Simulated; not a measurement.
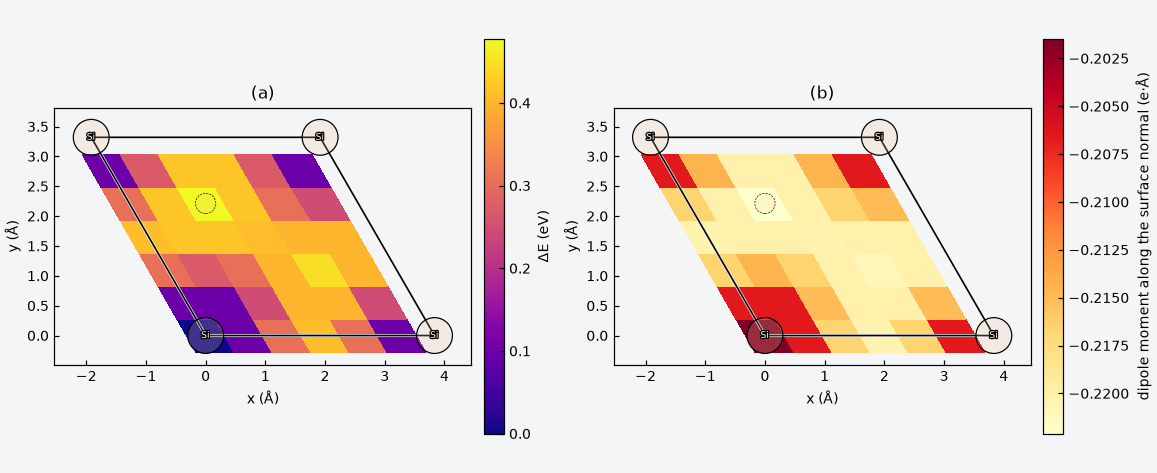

Cl on a Si(111) slab cut from the Fd-3m phase, its upper half relaxed before the scan (4 atoms of substrate and one adsorbate in a 1 × 1 cell). 
- Cl is moved over the surface cell at a fixed height above a rigid substrate; the origin of the map has the adsorbate above Si4; the height is held at 3.10 Å.
- Places are given modulo a cell vector. The map is drawn in real space over the plane of the surface.
- The grid has 6 × 6 points; 10 points were computed and 26 follow by symmetry.
- Energies are in eV, from the lowest grid point.
- The magnetic moment jumps between some neighbouring points. With one adsorbate in each 1 × 1 cell, its nearest image is 3.8 Å away, so neighbouring adsorbates interact. At a fixed height the lowest place need not be the adsorption site.
- The calculation used DFT PBE+D3(BJ), scalar-relativistic, plane waves, PAW. Settings: cutoff 420 eV, k-mesh 9×9×1, gaussian smearing 0.05 eV, spin-polarised.

Panel (a) is the energy and panel (b) the computed dipole moment along the surface normal on the same grid.

Drawn: one coloured cell a grid point, labelled circles for the atoms of the top layer and small ones for the second layer, the outline of one cell of the plane.

How does the dipole moment along the surface normal vary over the map, and what is it at the lowest grid point?

It runs from −0.22 e·Å at a threefold hollow over a second-layer Si atom, (2/6, 4/6) of the cell vectors to −0.20 e·Å at the top site over a surface Si atom, (0/6, 0/6) of the cell vectors. At the lowest grid point, the top site over a surface Si atom, (0/6, 0/6) of the cell vectors, it is −0.20 e·Å.

```tsv
second ↓, first →	0/6	1/6	2/6	3/6	4/6	5/6
5/6	−0.21	−0.21	−0.22	−0.22	−0.21	−0.21
4/6	−0.22	−0.22	−0.22	−0.22	−0.22	−0.21
3/6	−0.22	−0.22	−0.22	−0.22	−0.22	−0.22
2/6	−0.22	−0.21	−0.22	−0.22	−0.22	−0.22
1/6	−0.21	−0.21	−0.21	−0.22	−0.22	−0.21
0/6	−0.20	−0.21	−0.22	−0.22	−0.22	−0.21
```

PAW datasets: the set soft_1.

The run behind this (5 atoms in its input) took 17 min of wall time on one thread of Arm Neoverse N1. Launch command: `dft run input.yaml --threads 1 --pin off --max-ram 3072MiB --backend cpu --events-out ev --progress --plain --runs-dir out`. The host was shared, and the program was a development build.
